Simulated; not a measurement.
# LiH: how well the lattice conducts heat

LiH, cubic, space group Fm3̄m (No. 225), with a = 3.909 Å. LDA force constants from the program, at the computed lattice constants; third-order terms from a 5 × 5 × 5 supercell, between atoms up to 4.5 Å apart, 27 × 27 × 27 phonon wavevectors.

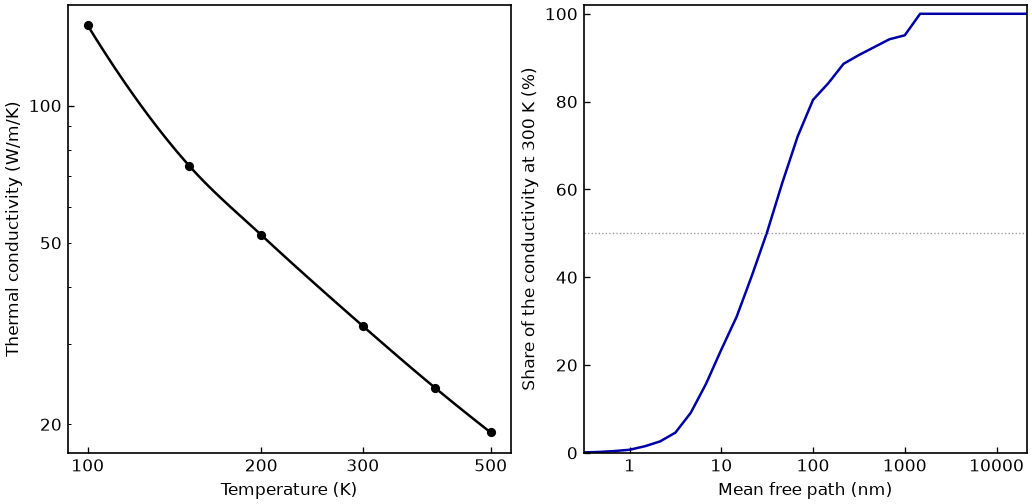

At 300 K the lattice conducts 33 W/m/K. From 300 K up the conductivity falls as T to the power −1.05, close to the 1/T that scattering between three phonons gives. Half of the heat at 300 K is carried by phonons with mean free paths under 31 nm. A film or grain of 30 nm would therefore conduct clearly worse than the bulk. Steps at the longest paths come from the finite mesh of wavevectors. Three-phonon scattering and scattering by natural isotopes are included in the relaxation-time approximation, which counts normal processes as resistive and so tends to lie low. Four-phonon processes, which would lower the values, aren't included, nor are surfaces and defects, which limit real samples at low temperature.

The run (finite-displacement phonons and thermal conductivity, LDA, LiH, 2 atoms in the unit cell, k-mesh 10×10×10, cutoff 420 eV, supercell 5×5×5, third-order supercell 5×5×5, dense mesh 27×27×27) took 87 min on 16 threads of Arm Neoverse V2, shared host.
